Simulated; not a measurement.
# V_Al (−2) in a 54-atom cell of AlN (F-43m), part 2 of 2

Wanted: the geometry of V_Al at charge −2 in AlN (F-43m), and the states that it brings. We take a cell of 54 host atoms with 1 Al taken out.

Plane-wave PAW DFT, r2SCAN; relaxation and single points of a defect supercell at fixed charge in a uniform background.

So far: Set-up; Relaxation, r2SCAN.

## (2) Relaxation, r2SCAN (continued)

Level of this step: plane-wave PAW DFT, r2SCAN; relaxation of all atoms of a defect supercell at fixed charge in a uniform background; PAW set soft_1.

The steps of the relaxation:

```csv
step,energy less that of the first step (eV),largest force component (eV/Å)
1,0.0000,2.3406
2,-2.3487,1.7852
3,-3.1374,0.4356
4,-3.0521,0.6883
5,-3.1932,0.0830
6,-3.1952,0.0367
7,-3.1955,0.0077
```

Relaxation step 4 was tried and not accepted.

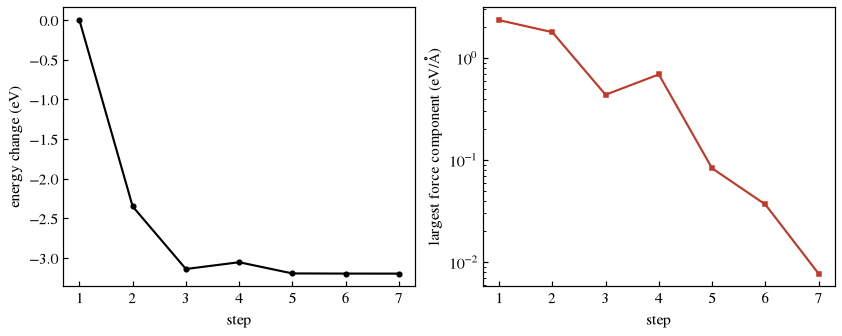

Energy and largest force along the relaxation.

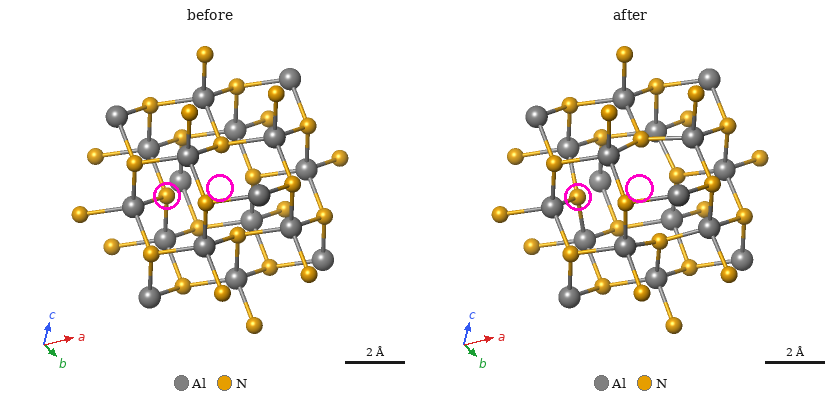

Before and after: the atoms that start within 5 Å of the centre. N18, which moves most, is ringed if it is among them. A ring with no atom in it marks the empty centre.

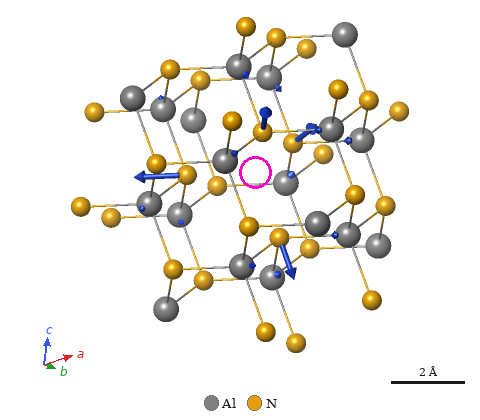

Displacements in the relaxation from the typed sites near the centre, exaggerated, the mean shift taken out; the longest in the cell stands for 0.32 Å. A ring marks the centre wherever it is empty.

The atoms that moved most (Å, from the sites as typed, ahead of the random displacement, the mean shift of all atoms taken out):

| atom | dx | dy | dz | length |
| --- | --- | --- | --- | --- |
| N18 | 0.184 | -0.184 | -0.184 | 0.319 |
| N35 | 0.152 | 0.147 | 0.147 | 0.257 |
| N30 | -0.144 | 0.145 | -0.149 | 0.253 |
| N34 | -0.143 | -0.148 | 0.145 | 0.252 |
| Al52 | 0.035 | -0.033 | -0.033 | 0.059 |
| Al23 | -0.029 | 0.044 | -0.016 | 0.055 |
| Al31 | -0.029 | -0.016 | 0.044 | 0.055 |
| Al50 | 0.030 | -0.029 | -0.030 | 0.052 |

The largest force component ends at 0.0077 eV/Å, within the tolerance of 0.02 eV/Å. The energy fell by 3.20 eV, counted from the randomly displaced start.

Neighbours of the ideal centre at the end:

| atom | distance (Å) |
| --- | --- |
| N35 | 2.201 |
| N34 | 2.201 |
| N30 | 2.207 |
| N18 | 2.268 |
| Al52 | 3.132 |
| Al50 | 3.140 |
| Al46 | 3.143 |
| Al23 | 3.144 |
| Al31 | 3.147 |
| Al21 | 3.156 |
| Al25 | 3.163 |
| Al33 | 3.164 |
| Al29 | 3.168 |
| Al5 | 3.198 |
| Al13 | 3.201 |

## (3) Single point on the relaxed structure

The relaxed structure is kept and the sampling changed to a 2×2×2 shifted mesh. This run also reports how far each state near the gap is spread, and the spin density at the nuclei.

The sampling is now a 2×2×2 shifted mesh.

The input, qm2_M1.point/input.yaml:

```yaml
crystal:
  checkpoint: "../qm2_M1.relax.run"
  host: checkpoint
total_charge: -2
basis:
  ecutwfc: 500
  xc_grid: 2
hamiltonian:
  xc: r2scan
  pseudopotentials: { kind: paw, paw: { folder: soft_1 } }
kpoints:
  mp_grid: { grid: [2, 2, 2], shift: [0.5, 0.5, 0.5] }
magnetization:
  spin_polarized: true
  initial_magnetization: 1
  spin_locking: { lock_magnetization: hard }
scf:
  occupations: { method: fermi_dirac, width: 0.01 }
  max_iter: 100
output:
  forces: true
  eigenvalues: true
  charged_corrections:
    epsilon: 4.64
    static_epsilon: 8.51
    defect_position: [0.333333, 0.666667, 0.666667]
  eigenstates: { localisation: true }
  populations: true
  efg: {}
checkpoint:
  read: "../qm2_M1.relax.run"
  write: "../qm2_M1.point.run"
  compress: false
  write_wavefunctions: false
  write_every: 100000
```

Started as:

```console
> dft run input.yaml --threads 8 --pin off --max-ram 15073MiB --backend cpu --events-out ev --progress --plain --runs-dir out
```

Numbers of over 12 decimals in the logs are rounded to 6 here.

What it wrote:

```text
[...]
crystal.checkpoint: the structure is that of <dir>, a `relax` run, at its step 7: its result, under r2scan at a charge of -2 e; 53 atoms read, 0 with a starting moment; crystal.structure_sha256 for this input is
[...]
Crystal: 53 atoms, lattice volume = 615.317 Å³
Basis set: ecut = 500 eV, 15593 PW (Γ), exchange–correlation on 144×144×144 points (8 copies of the dense FFT grid, shifted against one another)
Bands: 161, of which v1, the nominal top of the filled ones, is band 108 counted from 1 (107 counted from 0)
Symmetry: 1 space group operations
[...]
k-points: 4 of 8 (time reversal used)
[...]
Stability of the state it starts from, as read at its close in the collinear treatment: not read, because the mixer in use, unlike msr1, does not test its closes by its own steps (another_mixer); its run was given moments
Starting moments: Σ|m| = 1 μB on 53 of 53 sites; this step starts from the density that it was given
[...]
SCF iter  14: F=-24501.929660 eV  HF=-24501.929660 eV  |F-HF|=8.00e-10  |Δ(HF+E_count)|=   1.42e-8  Δρ=9.76e-7 (↑8.02e-7 ↓9.76e-7)  dr2=1.59e-8  dr2_τ=2.02e-10  dr2_m=7.45e-10  M=1.000 μB ∫|m|=1.164 μB  ethr=4.65e-11  ⟨swp⟩=19.1  Hψ=7626  notcnv=0
SCF 1 converged in 14 iterations: F = -24501.929660 eV  dr2 = 1.59e-8
[...]
this state was not tested for a lower state beside it, because the mixer in use, unlike msr1, does not test its closes by its own steps (another_mixer; see scf.mixing.algorithm and scf.lower_state_search)
SCF converged after 14 iterations
Magnetization: 1.0000 μB (108.0000 up, 107.0000 down)
Absolute magnetization: 1.1664 μB (∫|ρ↑−ρ↓|, with the PAW one-centre terms)
[...]
Per-site moments (μB) at R_I (Å): [(1.222363495448319e-5, 0.801678), (5.242183451996829e-5, 0.805369), (1.0523841742058463e-5, 0.801581), [... 50 left out ...]
Free energy (F): -24501.929660 eV
[...]
Internal energy: -24501.928384 eV  (E = F + TS)
E sigma→0 (E₀):  -24501.929022 eV
Entropy (-TS):   -0.001276 eV (-0.024 meV/atom)
Fermi energy:    7.135864 (↑ 8.343692, ↓ 7.135864) eV
[...]
--- Forces (eV/Å), atoms counted from 1 ---
  atom   1  Al     0.02783491     0.02599703     0.02631969
  atom   2  N     -0.05385562    -0.02910419    -0.02871677
  [... 15 atoms left out ...]
  atom  18  N     -0.06466389     0.03913775     0.03787050
  [... 2 atoms left out ...]
  atom  21  Al     0.04531850     0.01306931    -0.01087000
  [... 1 atom left out ...]
  atom  23  Al     0.14310826    -0.17293980     0.11507634
  [... 6 atoms left out ...]
  atom  30  N      0.04931715    -0.07852710     0.05068099
  atom  31  Al     0.13945273     0.11630622    -0.17258539
  [... 2 atoms left out ...]
  atom  34  N      0.04990733     0.05030254    -0.07872980
  atom  35  N     -0.12423975    -0.11312861    -0.11272205
  [... 10 atoms left out ...]
  atom  46  Al    -0.03656386     0.05066101    -0.04839054
  [... 3 atoms left out ...]
  atom  50  Al    -0.03916538    -0.03189530     0.05158399
  [... 1 atom left out ...]
  atom  52  Al    -0.16957590     0.12980197     0.12618546
  [... 1 atom left out ...]
  max |Σ_I F_I| component: 2.04e-2 eV/Å
--- PAW observables at the nuclei: V_zz in 10²¹ V/m², potentials from the cell's mean, atoms counted from 1 ---
  [... 34 lines on atoms farther from the defect left out ...]
  atom  18  N  V_zz =    +6.228740   η = 0.0038   by run symmetry: allowed
            electrostatic potential = -514.684961 V   contact ρ = 1413.438295 e/Å³   contact ρ_s (e/Å³): all electrons +0.667979, valence +1.343631
  [... 4 lines on atoms farther from the defect left out ...]
  atom  21  Al V_zz =    -2.372899   η = 0.4647   by run symmetry: allowed
[...]
atom  23  Al V_zz =    -2.547307   η = 0.3694   by run symmetry: allowed
[...]
atom  30  N  V_zz =    -1.780589   η = 0.1488   by run symmetry: allowed
[...]
atom  31  Al V_zz =    -2.545292   η = 0.3698   by run symmetry: allowed
[...]
atom  34  N  V_zz =    -1.803662   η = 0.1444   by run symmetry: allowed
[...]
atom  35  N  V_zz =    -1.771375   η = 0.1227   by run symmetry: allowed
[...]
atom  46  Al V_zz =    -2.600560   η = 0.0295   by run symmetry: allowed
[...]
atom  50  Al V_zz =    -2.608795   η = 0.0331   by run symmetry: allowed
[...]
atom  52  Al V_zz =    -2.738779   η = 0.0431   by run symmetry: allowed
[...]
--- Charged-cell corrections in eV (Makov–Payne, q = -2.000 e, ε = 4.640 of the electrons, 8.510 with the ions) ---
[...]
E_corr1          = +2.107676  (monopole, q²α_M/2εL)
  F Makov-Payne    = n/a  (the rows are of the electrons' constant alone; dft place-levels tells what screens the charge)
[...]
--- Band table (eV; the first three rows and the last of 8) ---
[...]
[... further k-points left out ...]
--- Löwdin populations: 53 sites ---
  site symbol       q [e]    m [muB]
     0     Al      1.9438     0.0002
     1      N      6.0255     0.0001
  [... 15 atoms left out ...]
    17      N      5.8247     0.6737
  [... 2 atoms left out ...]
    20     Al      1.9413    -0.0037
  [... 1 atom left out ...]
    22     Al      1.9390    -0.0036
  [... 6 atoms left out ...]
    29      N      6.0604     0.0966
    30     Al      1.9390    -0.0036
  [... 2 atoms left out ...]
    33      N      6.0614     0.0943
    34      N      6.0680     0.0880
  [... 10 atoms left out ...]
    45     Al      1.9439    -0.0046
  [... 3 atoms left out ...]
    49     Al      1.9439    -0.0045
  [... 1 atom left out ...]
    51     Al      1.9406    -0.0037
  [... 1 atom left out ...]
  spilling = 0.008336 (of n_electrons = 215.000000)
```

It took 30 s on 8 threads of Intel Xeon 6975P-C (Granite Rapids), shared host; peak memory 4.8 GiB; 3.1 min of CPU time.

In the SCF lines HF is the Harris–Foulkes energy and dr2 the Hartree energy of the density residual, in eV; the loop may stop once dr2 is under the threshold and the program's other checks hold. Hψ counts applications of the Hamiltonian.

Under r2SCAN at a 2×2×2 shifted mesh the largest force component on this structure is 0.17 eV/Å, so it isn't at rest in these settings.

States next to the filling edge at the first k-point, on the run's own zero (eigenstates.tsv). The participation number counts the atoms that a state is spread over, of 53; bands count from 0.

```
spin  band  energy (eV)  occupation  participation  largest share on  share
down   101        5.290        1.00           16.6               N30   0.13
down   102        5.356        1.00           25.4               N35   0.11
down   103        5.374        1.00           19.0               N35   0.14
down   104        5.587        1.00            7.3               N34   0.20
down   105        6.830        1.00            3.3               N35   0.53
down   106        7.109        0.93            3.7               N30   0.36
down   107        7.399        0.00            2.9               N18   0.57
down   108       10.057        0.00           51.1               N10   0.03
down   109       10.418        0.00           46.3               Al3   0.03
down   110       10.502        0.00           46.6               Al1   0.03
down   111       10.521        0.00           46.8              Al27   0.03
  up   102        5.245        1.00           20.1               N30   0.11
  up   103        5.327        1.00           27.7               N35   0.09
  up   104        5.349        1.00           19.4               N35   0.13
  up   105        6.068        1.00            7.7               N35   0.22
  up   106        6.631        1.00            4.3               N35   0.43
  up   107        6.870        1.00            3.7               N34   0.36
  up   108       10.040        0.00           51.2               N10   0.03
  up   109       10.408        0.00           46.4               Al3   0.03
  up   110       10.501        0.00           46.5               Al1   0.03
  up   111       10.513        0.00           46.8              Al27   0.03
  up   112       11.184        0.00           41.6              Al19   0.04
```

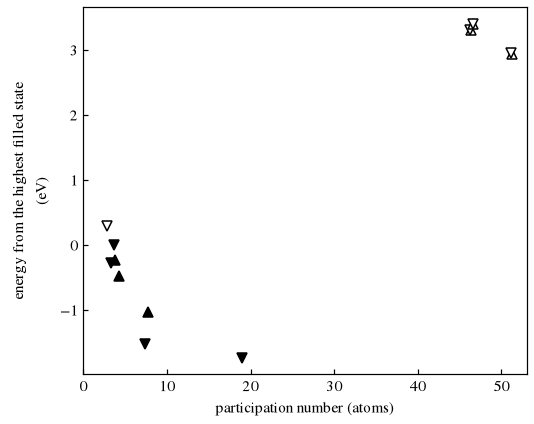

States next to the filling edge at the first k-point: energy against spread. Filled marks are occupied, open marks empty; triangles up and down are the spins.

Under r2SCAN at the first k-point of a 2×2×2 shifted mesh, the highest filled state is spin down, spread over 4 of 53 atoms, and the lowest empty one, 0.29 eV above it, is spin down, spread over 3 of 53 atoms.

Valence electrons by atom (Löwdin), nearest atoms first, with the excess over far atoms of the same element, which can also hold differences between inequivalent host sites (the log counts sites from 0):

```
atom  distance from the centre (Å)  electrons  excess
 N35                          2.20      6.068   0.038
 N34                          2.20      6.061   0.031
 N30                          2.21      6.060   0.030
 N18                          2.27      5.825  -0.206
Al52                          3.13      1.941  -0.004
Al50                          3.14      1.944   0.000
Al46                          3.14      1.944   0.000
Al23                          3.14      1.939  -0.005
```

The largest moments in the atoms' spheres: N18 0.46, N30 0.07, N34 0.06, N35 0.06, N41 0.04, N49 0.04 μB.

Isotropic hyperfine couplings from the contact spin densities (Fermi contact term with core polarisation, no dipolar part), the largest:

```csv
atom,isotope,distance from the centre (Å),contact spin density (e/Å³),A (MHz)
N18,14N,2.27,0.668,32.0
Al5,27Al,3.20,-0.167,-28.9
Al13,27Al,3.20,-0.167,-28.8
Al17,27Al,3.21,-0.159,-27.4
Al46,27Al,3.14,-0.0331,-5.7
Al50,27Al,3.14,-0.0323,-5.6
Al29,27Al,3.17,-0.0254,-4.4
Al33,27Al,3.16,-0.0248,-4.3
Al52,27Al,3.13,-0.0247,-4.3
Al25,27Al,3.16,-0.0245,-4.2
```

From the caveats of place-levels on the r2SCAN run of this state at a 2×2×2 shifted mesh, each cut to its opening words:

- charge −2 (1 μB): it parts from the run at its places by a charge that spreads by about 1.6 Å along one vector (1.4 Å or more is wide), by its potential at epsilon 4.64, taken [...]
- charge −2 (1 μB): its alignment with the host at atomic sites is doubtful: the mean over the far sites moves by +0.2982 eV from their farther parts to their nearer, more than [...]
- charge −2 (1 μB): the host's ions (past the first shell or, of a walk that freed a part, those that it held) aren't shown at rest: they stand up to 0.060 Å off their sites, 0.39 [...]
- charge −2 (1 μB): flagged: stability check not made

## (4) Summary of results

```
charge                                                                 : −2
total moment                                                           : 1.00 μB, locked in the input
energy gained in the first finished relaxation of this state as set up : 3.20 eV, from the randomly displaced start
largest displacement from the ideal sites                              : 0.32 Å
atoms nearest to the centre                                            : N 2.20, N 2.20, N 2.21, N 2.27, Al 3.13, Al 3.14, Al 3.14, Al 3.14, Al 3.15, Al 3.16, Al 3.16, Al 3.16, Al 3.17, Al 3.20 Å
correction by place-levels, image charge and alignment (r2SCAN)        : 1.71 eV
highest filled state at the first k-point                              : spin down, spread over 4 of 53 atoms
lowest empty state at the first k-point                                : 0.29 eV above it, spin down, spread over 3 of 53 atoms
largest moment in an atom's sphere                                     : 0.46 μB on N18
```

In words: At charge −2 the cell relaxes by 3.20 eV from its start (a figure that depends in part on that start) in its first finished relaxation; after the last one (r2SCAN) atoms stand up to 0.32 Å from the ideal sites; at the first k-point the highest filled state is spread over 4 of 53 atoms and the lowest empty one lies 0.29 eV above it. place-levels (r2SCAN) holds charge −2 at 1 μB (lowest) and 3 μB (2.71 eV over the lowest), and puts (−1/−2) at 2.33 eV and (−2/−3) at 2.85 eV above the valence top, with a gap of 3.84 eV. The energy fell by 3.196 eV from the randomly displaced start; against the sites as typed, N18 ends farthest off, by 0.32 Å, once the mean shift is taken out. Against a neutral run at the same places, place-levels reads the difference in charge as wide (1.59 Å where it is widest against the cell, wide from 1.35 Å); the carrier so read can be that of either run. Limits: r2SCAN makes the gap too small and tends to spread out bound carriers; force components of up to 0.17 eV/Å remain in a run at the final settings.

[Logs are printed without paths, hosts, clocks, repeated set-up lines and the standing remarks that a program may print on its own settings, such as how far it seeks lower states.]

[Hosts, paths, dates, database ids (printed as entryN), source tags and the programs' standing remarks are cut or masked in the printed files.]

[A defect's name tells the site on which it was built; relaxed atoms can leave that site.]

[For some hosts the program warned that the k-mesh of the response run may be too coarse for force constants and the static dielectric constant; such warnings are not shown here.]
